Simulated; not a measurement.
# BF+ (doublet): one geometry, many settings at distance B1–F2 = 2.728 Å

What do other methods and options give for BF+ (doublet) at this geometry, and how long do they take?

The runs use an electronic-structure code, Gaussian basis; the settings change from run to run.

30 further runs of the same task are left out: 8 for a known fault of the program, 14 that didn't finish, 8 set aside as unsound or not needed. Runs told in other sessions of the task aren't counted.

## 1. The system

The geometry derives from a PBE0/def2-TZVP stationary point (not a proven minimum). One bond is set to the value named and the two fragments are kept rigid.

2 atoms, charge 1, spin multiplicity 2.

Atoms are counted from 1 here; the program's logs count them from 0.

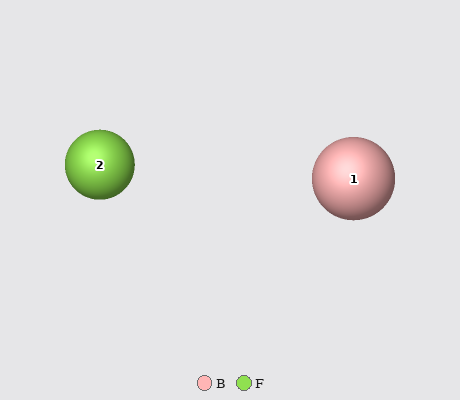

The geometry (boron pink, fluorine green); atoms are numbered from 1 in the order of the file.

## 2. CISD/cc-pVDZ

Contents of in.yaml:

```yaml
crystal:
  periodic: [false, false, false]
  atoms:
    - {symbol: B, position_ang: [0.000000, 0.000000, 0.000000]}
    - {symbol: F, position_ang: [0.000000, 0.000000, 2.728000]}
basis:
  gaussian: {orbitals: cc-pVDZ}
total_charge: 1
magnetization: {spin_polarized: false, initial_magnetization: 1}
correlation: {active_space: {ras: {orbitals: [4, 1, 21], electrons: 9, max_holes: 2, max_particles: 2}, fixed_orbitals: true}}
output: {forces: true}
```

Run with:

```bash
$ dft run in.yaml --threads 1 --pin off --events-out ev --progress --plain --max-ram 2393MiB
```

What it wrote:

```text
Functional definition: HF
  name "HF"
  cite "Fock, Z. Phys. 61, 126 (1930) doi:10.1007/BF01340294"
  parent pbe
  exchange = exact_x
  correlation = 0
260 factors; integrals over basis functions are off by at most 1.4e-3 eV
mean field evaluation 1: about -3340.9364 eV, gradient 7.9e1 eV
mean field evaluation 2: about -3340.9367 eV, gradient 7.9e1 eV
mean field evaluation 4: about -3344.9643 eV, gradient 6.0e1 eV
mean field evaluation 8: about -3363.3554 eV, gradient 1.1e1 eV
mean field evaluation 16: about -3363.6370 eV, gradient 2.9e-6 eV
mean field evaluation 32: about -3363.4181 eV, gradient 1.5e-4 eV
mean field evaluation 64: about -3363.6330 eV, gradient 8.0e-1 eV
mean field evaluation 96: about -3361.5252 eV, gradient 1.2e1 eV
mean field -3363.63695220 eV, -123.6113780384 hartree, gradient 2.9e-6 eV, S^2 0.750000; 8 other end points of the search recorded, 0 dependent functions left out
reference -3363.63695220 eV, -123.6113780384 hartree; 7, 6 occupied and 21, 22 virtual orbitals, 260 factors
state -3369.11077409 eV, -123.8125372824 hartree
the calculation of the forces begins
Total energy: -3369.11077409 eV, -123.8125372824 hartree
Atom 0 at     0.000000     0.000000     0.000000 Å, force    -0.000000    -0.000000     0.126151 eV/Å
Atom 1 at     0.000000     0.000000     2.728000 Å, force     0.000000     0.000000    -0.126151 eV/Å
Dipole moment:     0.000000    -0.000000    -1.639353 e Å
```

Wall time 1.8 s (1 thread of Arm Neoverse N1, shared host).

From the report: 5,126 determinants.

## 3. CCSD on ROHF/def2-mTZVP

Contents of in.yaml:

```yaml
crystal:
  periodic: [false, false, false]
  atoms:
    - {symbol: B, position_ang: [0.000000, 0.000000, 0.000000]}
    - {symbol: F, position_ang: [0.000000, 0.000000, 2.728000]}
basis:
  gaussian: {orbitals: def2-mTZVP}
total_charge: 1
magnetization: {spin_polarized: false, initial_magnetization: 1}
correlation: {method: ccsd, electrons: outside_noble_gas}
output: {forces: true}
```

The command is unchanged.

What it wrote:

```text
Functional definition: HF
  name "HF"
  cite "Fock, Z. Phys. 61, 126 (1930) doi:10.1007/BF01340294"
  parent pbe
  exchange = exact_x
  correlation = 0
319 factors; integrals over basis functions are off by at most 4.9e-4 eV
mean field evaluation 1: about -3341.5538 eV, gradient 8.6e1 eV
mean field evaluation 2: about -3341.5539 eV, gradient 8.6e1 eV
mean field evaluation 4: about -3345.9629 eV, gradient 6.2e1 eV
mean field evaluation 8: about -3364.5314 eV, gradient 4.1e0 eV
mean field evaluation 16: about -3341.5538 eV, gradient 8.6e1 eV
mean field evaluation 32: about -3364.3854 eV, gradient 6.8e-4 eV
mean field evaluation 64: about -3364.5344 eV, gradient 3.7e-1 eV
mean field evaluation 96: about -3351.5211 eV, gradient 2.9e0 eV
mean field evaluation 128: about -3364.3854 eV, gradient 2.6e-3 eV
mean field evaluation 160: about -3364.5765 eV, gradient 9.7e-3 eV
mean field evaluation 192: about -3352.7190 eV, gradient 2.1e-2 eV
mean field evaluation 224: about -3352.3663 eV, gradient 2.9e-2 eV
mean field evaluation 256: about -3354.9236 eV, gradient 1.9e-3 eV
mean field evaluation 288: about -3351.4795 eV, gradient 3.7e0 eV
mean field evaluation 320: about -3351.5238 eV, gradient 2.8e0 eV
mean field evaluation 352: about -3351.1928 eV, gradient 5.2e-1 eV
mean field evaluation 384: about -3346.1674 eV, gradient 5.2e-1 eV
mean field evaluation 416: about -3364.3855 eV, gradient 2.5e-2 eV
mean field -3364.57653621 eV, -123.6459071137 hartree, gradient 1.4e-6 eV, S^2 0.750000; 9 other end points of the search recorded, 0 dependent functions left out
mean field evaluation 448: about -3364.4985 eV, gradient 8.0e-1 eV
mean field evaluation 480: about -3364.6713 eV, gradient 7.2e-2 eV
mean field evaluation 512: about -3364.4439 eV, gradient 1.9e0 eV
determinant -3364.57653621 eV, -123.6459071137 hartree, with singles and doubles -3370.64200651 eV, -123.8688090361 hartree
determinant -3364.38544110 eV, -123.6388844979 hartree, with singles and doubles -3370.43825436 eV, -123.8613212825 hartree
determinant -3364.57653621 eV, -123.6459071137 hartree, with singles and doubles -3370.55590560 eV, -123.8656448859 hartree
determinant -3364.38544110 eV, -123.6388844979 hartree, with singles and doubles -3370.35405344 eV, -123.8582269557 hartree
2 core orbitals not correlated: weight in the atoms' cores, before any rotation towards them, 1.000 or more for the frozen orbitals, at most 0.000 for the correlated occupied ones
reference -3364.57653621 eV, -123.6459071137 hartree; 5, 4 occupied and 31, 32 virtual orbitals, 319 factors
second order -4.95373519 eV of doubles, -0.06990895 eV of singles
cycle   1  -5.97937130 eV  change   -1.9e-6 eV  update   2.0e-6
cycle   2  -5.97937162 eV  change   -3.3e-7 eV  update   1.4e-6
cycle   3  -5.97937246 eV  change   -8.4e-7 eV  update   1.0e-6
cycle   4  -5.97937232 eV  change    1.4e-7 eV  update   4.7e-7
cycle   5  -5.97937201 eV  change    3.1e-7 eV  update   3.3e-7
cycle   6  -5.97937187 eV  change    1.4e-7 eV  update   2.1e-7
cycle   7  -5.97937188 eV  change   -1.4e-8 eV  update   1.2e-7
cycle   8  -5.97937198 eV  change   -1.0e-7 eV  update   5.6e-8
the calculation of the forces begins
Total energy: -3370.55590819 eV, -123.8656449810 hartree
Atom 0 at     0.000000     0.000000     0.000000 Å, force     0.000000     0.000000     0.029488 eV/Å
Atom 1 at     0.000000     0.000000     2.728000 Å, force    -0.000000     0.000000    -0.029488 eV/Å
Dipole moment:    -0.000000     0.000000    -1.653739 e Å
```

Wall time 4.5 s (1 thread of Arm Neoverse N1, shared host).

From the report: correlation -5.9794 eV; T1 0.014; largest double amplitude 0.12.

## 4. BCCD on UHF/def2-mTZVP

Contents of in.yaml:

```yaml
crystal:
  periodic: [false, false, false]
  atoms:
    - {symbol: B, position_ang: [0.000000, 0.000000, 0.000000]}
    - {symbol: F, position_ang: [0.000000, 0.000000, 2.728000]}
basis:
  gaussian: {orbitals: def2-mTZVP}
total_charge: 1
magnetization: {spin_polarized: true, initial_magnetization: 1}
correlation: {method: bccd, electrons: outside_noble_gas}
accuracy: high
```

The command is unchanged.

What it wrote:

```text
Functional definition: HF
  name "HF"
  cite "Fock, Z. Phys. 61, 126 (1930) doi:10.1007/BF01340294"
  parent pbe
  exchange = exact_x
  correlation = 0
613 factors; integrals over basis functions are off by at most 3.9e-9 eV
mean field evaluation 1: about -3341.7579 eV, gradient 6.1e1 eV
mean field evaluation 2: about -3341.7581 eV, gradient 6.1e1 eV
mean field evaluation 4: about -3346.6140 eV, gradient 4.2e1 eV
mean field evaluation 8: about -3364.3902 eV, gradient 4.4e0 eV
mean field evaluation 16: about -3364.4851 eV, gradient 5.1e-7 eV
mean field evaluation 32: about -3364.4851 eV, gradient 8.2e-5 eV
mean field evaluation 64: about -3032.7166 eV, gradient 1.3e2 eV
mean field evaluation 96: about -3341.7579 eV, gradient 6.1e1 eV
mean field evaluation 128: about -3361.6071 eV, gradient 9.2e-7 eV
mean field evaluation 160: about -3361.6071 eV, gradient 1.3e-8 eV
mean field evaluation 192: about -3363.7087 eV, gradient 5.2e0 eV
mean field evaluation 224: about -3360.9117 eV, gradient 7.5e0 eV
mean field evaluation 256: about -3364.4851 eV, gradient 2.1e-4 eV
mean field evaluation 288: about -3361.3882 eV, gradient 6.5e-1 eV
mean field evaluation 320: about -3364.6669 eV, gradient 8.9e-1 eV
mean field evaluation 352: about -3360.8366 eV, gradient 6.3e0 eV
mean field evaluation 384: about -3358.7599 eV, gradient 3.9e-4 eV
mean field evaluation 416: about -3364.6733 eV, gradient 1.4e-1 eV
mean field evaluation 448: about -3364.4810 eV, gradient 7.9e-2 eV
mean field evaluation 480: about -3361.5428 eV, gradient 2.3e0 eV
mean field evaluation 512: about -3361.3300 eV, gradient 2.3e0 eV
mean field evaluation 544: about -3361.4146 eV, gradient 1.8e-1 eV
mean field evaluation 576: about -3356.9559 eV, gradient 3.9e0 eV
mean field evaluation 608: about -3357.3444 eV, gradient 4.1e0 eV
mean field evaluation 640: about -3358.7242 eV, gradient 3.1e-4 eV
mean field evaluation 672: about -3358.7104 eV, gradient 3.4e-2 eV
mean field evaluation 704: about -3358.7527 eV, gradient 5.4e-1 eV
mean field evaluation 736: about -3361.6085 eV, gradient 9.8e-2 eV
mean field evaluation 768: about -3361.4072 eV, gradient 1.1e0 eV
mean field evaluation 800: about -3363.9287 eV, gradient 1.3e1 eV
mean field evaluation 832: about -3364.4696 eV, gradient 1.3e0 eV
mean field evaluation 864: about -3363.1494 eV, gradient 6.2e0 eV
mean field evaluation 896: about -3361.6149 eV, gradient 1.3e0 eV
mean field evaluation 928: about -3364.6730 eV, gradient 1.8e-2 eV
mean field evaluation 960: about -3361.6278 eV, gradient 3.3e-1 eV
mean field evaluation 992: about -3361.4136 eV, gradient 2.7e-1 eV
mean field -3364.67321065 eV, -123.6494598340 hartree, gradient 8.7e-9 eV, S^2 0.755155; 19 other end points of the search recorded, 0 dependent functions left out
determinant -3364.67321065 eV, -123.6494598340 hartree, with singles and doubles -3370.64554050 eV, -123.8689389078 hartree
determinant -3364.48511536 eV, -123.6425474596 hartree, with singles and doubles -3370.43688768 eV, -123.8612710581 hartree
determinant -3361.60711097 eV, -123.5367827489 hartree, with singles and doubles -3366.00178803 eV, -123.6982841523 hartree
determinant -3361.58702520 eV, -123.5360446107 hartree, with singles and doubles -3365.97768442 eV, -123.6973983607 hartree
determinant -3361.41404258 eV, -123.5296876167 hartree, with singles and doubles -3365.81146615 eV, -123.6912899519 hartree
determinant -3361.39211643 eV, -123.5288818456 hartree, with singles and doubles -3365.76424322 eV, -123.6895545413 hartree
determinant -3361.34413895 eV, -123.5271187055 hartree, with singles and doubles -3365.71191509 eV, -123.6876315180 hartree
determinant -3364.67321065 eV, -123.6494598340 hartree, with singles and doubles -3370.55697711 eV, -123.8656842634 hartree
determinant -3364.48511536 eV, -123.6425474596 hartree, with singles and doubles -3370.35526725 eV, -123.8582715625 hartree
2 core orbitals not correlated: weight in the atoms' cores, before any rotation towards them, 1.000 or more for the frozen orbitals, at most 0.000 for the correlated occupied ones
reference -3364.67321065 eV, -123.6494598340 hartree; 5, 4 occupied and 31, 32 virtual orbitals, 613 factors
second order -4.92650820 eV of doubles, -0.00000000 eV of singles
cycle   1  -5.87706146 eV  change    6.7e-3 eV  update   4.9e-3
cycle   2  -5.87501084 eV  change    2.1e-3 eV  update   1.1e-3
cycle   3  -5.87475317 eV  change    2.6e-4 eV  update   6.2e-4
cycle   4  -5.87436564 eV  change    3.9e-4 eV  update   3.5e-4
cycle   5  -5.87435436 eV  change    1.1e-5 eV  update   2.0e-4
cycle   6  -5.87443607 eV  change   -8.2e-5 eV  update   7.7e-5
cycle   7  -5.87448035 eV  change   -4.4e-5 eV  update   3.2e-5
cycle   8  -5.87449007 eV  change   -9.7e-6 eV  update   1.2e-5
cycle   9  -5.87449053 eV  change   -4.5e-7 eV  update   4.2e-6
cycle  10  -5.87449014 eV  change    3.9e-7 eV  update   2.1e-6
cycle  11  -5.87448838 eV  change    1.8e-6 eV  update   1.0e-6
cycle  12  -5.87448786 eV  change    5.2e-7 eV  update   6.2e-7
cycle  13  -5.87448809 eV  change   -2.3e-7 eV  update   4.1e-7
cycle  14  -5.87448818 eV  change   -9.6e-8 eV  update   2.6e-7
cycle  15  -5.87448833 eV  change   -1.5e-7 eV  update   1.5e-7
cycle  16  -5.87448833 eV  change   -1.2e-9 eV  update   9.1e-8
cycle  17  -5.87448840 eV  change   -6.6e-8 eV  update   5.7e-8
cycle  18  -5.87448833 eV  change    6.1e-8 eV  update   3.7e-8
cycle  19  -5.87448849 eV  change   -1.6e-7 eV  update   1.1e-7
cycle  20  -5.87448863 eV  change   -1.4e-7 eV  update   4.8e-8
cycle  21  -5.87448869 eV  change   -5.8e-8 eV  update   2.0e-8
cycle  22  -5.87448873 eV  change   -3.6e-8 eV  update   1.0e-8
cycle  23  -5.87448874 eV  change   -9.3e-9 eV  update   5.3e-9
cycle  24  -5.87448874 eV  change   -1.2e-9 eV  update   3.6e-9
cycle  25  -5.87448874 eV  change    1.1e-9 eV  update   2.9e-9
cycle  26  -5.87448874 eV  change    1.2e-9 eV  update   2.6e-9
cycle  27  -5.87448874 eV  change   5.4e-10 eV  update   2.5e-9
cycle  28  -5.87448874 eV  change   1.0e-11 eV  update   2.5e-9
cycle  29  -5.87448874 eV  change   6.2e-11 eV  update   2.5e-9
cycle  30  -5.87448874 eV  change   3.6e-11 eV  update   2.5e-9
cycle  31  -5.87448874 eV  change  -1.9e-11 eV  update   2.5e-9
cycle  32  -5.87448874 eV  change  -1.7e-11 eV  update   2.5e-9
cycle  33  -5.87448874 eV  change  -4.9e-11 eV  update   2.5e-9
cycle  34  -5.87448874 eV  change  -8.0e-11 eV  update   2.5e-9
cycle  35  -5.87448874 eV  change  -1.0e-10 eV  update   2.5e-9
cycle  36  -5.87448874 eV  change  -4.9e-11 eV  update   2.5e-9
cycle  37  -5.87448874 eV  change   1.4e-10 eV  update   2.5e-9
cycle  38  -5.87448874 eV  change   3.4e-10 eV  update   2.5e-9
cycle  39  -5.87448874 eV  change   1.7e-10 eV  update   2.4e-9
cycle  40  -5.87448874 eV  change  -2.2e-10 eV  update   2.3e-9
cycle  41  -5.87448874 eV  change  -5.6e-10 eV  update   2.0e-9
cycle  42  -5.87448874 eV  change  -3.6e-10 eV  update   1.7e-9
cycle  43  -5.87448874 eV  change   2.3e-10 eV  update   1.2e-9
cycle  44  -5.87448874 eV  change   5.6e-10 eV  update  7.6e-10
Total energy: -3370.54769939 eV, -123.8653433131 hartree
```

It took 9.5 s on 1 thread of Arm Neoverse N1, shared host.

From the report: ⟨S²⟩ of the determinant 0.755 (pure doublet: 0.75); correlation -5.8745 eV; largest double amplitude 0.13.

## 5. BCCD on ROHF/STO-3G

Contents of in.yaml:

```yaml
crystal:
  periodic: [false, false, false]
  atoms:
    - {symbol: B, position_ang: [0.000000, 0.000000, 0.000000]}
    - {symbol: F, position_ang: [0.000000, 0.000000, 2.728000]}
basis:
  gaussian: {orbitals: STO-3G}
total_charge: 1
magnetization: {spin_polarized: false, initial_magnetization: 1}
correlation: {method: bccd, electrons: valence}
```

The command is unchanged.

What it wrote:

```text
Functional definition: HF
  name "HF"
  cite "Fock, Z. Phys. 61, 126 (1930) doi:10.1007/BF01340294"
  parent pbe
  exchange = exact_x
  correlation = 0
125 factors; integrals over basis functions are off by at most 2.0e-5 eV
mean field evaluation 1: about -3295.5351 eV, gradient 8.5e0 eV
mean field evaluation 2: about -3295.5386 eV, gradient 8.5e0 eV
mean field evaluation 4: about -3315.7893 eV, gradient 1.3e1 eV
mean field evaluation 8: about -3318.1830 eV, gradient 8.0e-1 eV
mean field evaluation 16: about -3315.7727 eV, gradient 1.3e1 eV
mean field evaluation 32: about -3317.9787 eV, gradient 1.4e-5 eV
mean field evaluation 64: about -3317.9802 eV, gradient 2.0e-1 eV
mean field evaluation 96: about -3318.1915 eV, gradient 7.3e-6 eV
mean field evaluation 128: about -3317.9804 eV, gradient 4.2e-3 eV
mean field evaluation 160: about -3306.4530 eV, gradient 9.0e-5 eV
mean field evaluation 192: about -3304.8149 eV, gradient 9.7e-3 eV
mean field evaluation 224: about -3304.4826 eV, gradient 5.7e-2 eV
mean field evaluation 256: about -3299.0188 eV, gradient 1.2e0 eV
mean field evaluation 288: about -3298.7101 eV, gradient 8.7e-5 eV
mean field -3318.19149321 eV, -121.9412882244 hartree, gradient 7.3e-6 eV, S^2 0.750000; 8 other end points of the search recorded, 0 dependent functions left out
mean field evaluation 320: about -3317.9887 eV, gradient 1.9e-4 eV
mean field evaluation 352: about -3318.1600 eV, gradient 4.3e-1 eV
mean field evaluation 384: about -3312.1264 eV, gradient 2.9e-1 eV
determinant -3318.19149321 eV, -121.9412882244 hartree, with singles and doubles -3319.84562703 eV, -122.0020765211 hartree
determinant -3317.97871824 eV, -121.9334688886 hartree, with singles and doubles -3319.63685419 eV, -121.9944042608 hartree
determinant -3318.19149321 eV, -121.9412882244 hartree, with singles and doubles -3319.84947961 eV, -122.0022181010 hartree
determinant -3317.97871824 eV, -121.9334688886 hartree, with singles and doubles -3319.64161321 eV, -121.9945791516 hartree
2 core orbitals not correlated: weight in the atoms' cores, before any rotation towards them, 1.000 or more for the frozen orbitals, at most 0.000 for the correlated occupied ones
reference -3318.19149321 eV, -121.9412882244 hartree; 5, 4 occupied and 3, 4 virtual orbitals, 125 factors
second order -0.80325952 eV of doubles, -0.00125472 eV of singles
cycle   1  -1.65804268 eV  change   -5.6e-5 eV  update   4.0e-4
cycle   2  -1.65800684 eV  change    3.6e-5 eV  update   1.6e-4
cycle   3  -1.65798031 eV  change    2.7e-5 eV  update   8.3e-5
cycle   4  -1.65796076 eV  change    2.0e-5 eV  update   6.1e-5
cycle   5  -1.65796645 eV  change   -5.7e-6 eV  update   1.1e-5
cycle   6  -1.65797669 eV  change   -1.0e-5 eV  update   5.1e-6
cycle   7  -1.65797828 eV  change   -1.6e-6 eV  update   2.6e-6
Total energy: -3319.84947149 eV, -122.0022178025 hartree
```

Run time: 0.6 s. Hardware: 1 thread of Arm Neoverse N1, shared host.

From the report: correlation -1.6580 eV; largest double amplitude 0.17.

## 6. CCSD(T)/6-31G

Contents of in.yaml:

```yaml
crystal:
  periodic: [false, false, false]
  atoms:
    - {symbol: B, position_ang: [0.000000, 0.000000, 0.000000]}
    - {symbol: F, position_ang: [0.000000, 0.000000, 2.728000]}
basis:
  gaussian: {orbitals: 6-31G}
total_charge: 1
magnetization: {spin_polarized: true, initial_magnetization: 1}
hamiltonian: {xc: {name: PBE0}}
correlation: {method: ccsd_t, electrons: all}
accuracy: high
scf: {lower_state_search: full}
output: {forces: true}
```

Launched as before.

What it wrote:

```text
Functional definition: PBE0
  name "PBE0"
  cite "Adamo & Barone, J. Chem. Phys. 110, 6158 (1999) doi:10.1063/1.478522"
  cite "Perdew, Burke & Ernzerhof, Phys. Rev. Lett. 77, 3865 (1996) doi:10.1103/PhysRevLett.77.3865"
  parent pbe
  parameter a = 0.25
  parameter kappa = 0.804
  parameter beta = 0.06672455060314922
  exchange = (1 - a)*pbe_x(kappa = kappa, mu = beta*pi^2/3) + a*exact_x
  correlation = pbe_c(beta = beta)
333 factors; integrals over basis functions are off by at most 5.1e-9 eV
mean field evaluation 1: about -3343.6934 eV, gradient 7.2e1 eV
mean field evaluation 2: about -3343.6771 eV, gradient 7.2e1 eV
mean field evaluation 4: about -3356.7688 eV, gradient 3.1e1 eV
mean field evaluation 8: about -3356.7689 eV, gradient 3.1e1 eV
mean field evaluation 16: about -3372.0476 eV, gradient 2.2e-4 eV
mean field evaluation 32: about -3361.4692 eV, gradient 3.0e1 eV
mean field evaluation 64: about -3270.0562 eV, gradient 5.2e1 eV
mean field evaluation 96: about -3372.3431 eV, gradient 2.8e-4 eV
mean field evaluation 128: about -3368.4386 eV, gradient 5.9e-7 eV
mean field -3372.34306007 eV, -123.9313216012 hartree, gradient 1.8e-8 eV, S^2 0.752079; 6 other end points of the search recorded, 0 dependent functions left out
reference -3363.13744321 eV, -123.5930214214 hartree; 7, 6 occupied and 11, 12 virtual orbitals, 333 factors
second order -3.15978457 eV of doubles, -0.12626418 eV of singles
cycle   1  -3.69320336 eV  change   -4.1e-1 eV  update   8.5e-2
cycle   2  -3.98650073 eV  change   -2.9e-1 eV  update   4.5e-2
cycle   3  -4.15589094 eV  change   -1.7e-1 eV  update   2.2e-2
cycle   4  -4.15426938 eV  change    1.6e-3 eV  update   3.6e-3
cycle   5  -4.15334671 eV  change    9.2e-4 eV  update   1.4e-3
cycle   6  -4.15437037 eV  change   -1.0e-3 eV  update   7.2e-4
cycle   7  -4.15477019 eV  change   -4.0e-4 eV  update   3.8e-4
cycle   8  -4.15462924 eV  change    1.4e-4 eV  update   2.0e-4
cycle   9  -4.15464363 eV  change   -1.4e-5 eV  update   1.3e-4
cycle  10  -4.15465797 eV  change   -1.4e-5 eV  update   7.8e-5
cycle  11  -4.15459384 eV  change    6.4e-5 eV  update   5.4e-5
cycle  12  -4.15461991 eV  change   -2.6e-5 eV  update   3.3e-5
cycle  13  -4.15462485 eV  change   -4.9e-6 eV  update   1.4e-5
cycle  14  -4.15464155 eV  change   -1.7e-5 eV  update   4.3e-6
cycle  15  -4.15464486 eV  change   -3.3e-6 eV  update   1.4e-6
cycle  16  -4.15464606 eV  change   -1.2e-6 eV  update   6.8e-7
cycle  17  -4.15464642 eV  change   -3.5e-7 eV  update   3.4e-7
cycle  18  -4.15464637 eV  change    4.3e-8 eV  update   1.9e-7
cycle  19  -4.15464615 eV  change    2.2e-7 eV  update   1.2e-7
cycle  20  -4.15464604 eV  change    1.1e-7 eV  update   7.3e-8
cycle  21  -4.15464607 eV  change   -2.6e-8 eV  update   4.8e-8
cycle  22  -4.15464607 eV  change   -2.8e-9 eV  update   3.7e-8
cycle  23  -4.15464556 eV  change    5.1e-7 eV  update   8.5e-8
cycle  24  -4.15464544 eV  change    1.2e-7 eV  update   4.3e-8
cycle  25  -4.15464540 eV  change    4.4e-8 eV  update   1.7e-8
cycle  26  -4.15464539 eV  change    1.3e-8 eV  update   8.3e-9
cycle  27  -4.15464539 eV  change   -1.5e-9 eV  update   5.0e-9
cycle  28  -4.15464539 eV  change   -1.0e-9 eV  update   2.8e-9
cycle  29  -4.15464539 eV  change  -3.9e-10 eV  update   1.6e-9
perturbative correction -0.02674004 eV, -0.0009826783 hartree
the calculation of the forces begins
Total energy: -3367.31882863 eV, -123.7466845016 hartree
Atom 0 at     0.000000     0.000000     0.000000 Å, force     0.000000    -0.000000     0.088415 eV/Å
Atom 1 at     0.000000     0.000000     2.728000 Å, force    -0.000000     0.000000    -0.088415 eV/Å
Dipole moment:     0.000000    -0.000000    -1.655479 e Å
```

Run time: 9 s. Hardware: 1 thread of Arm Neoverse N1, shared host.

From the report: ⟨S²⟩ of the determinant 0.752 (pure doublet: 0.75); correlation -4.1814 eV; T1 0.017; largest double amplitude 0.13. The orbitals are Kohn-Sham ones, so correlation energy and T1 don't compare with those on Hartree-Fock orbitals.

[end of part 1 of 2]
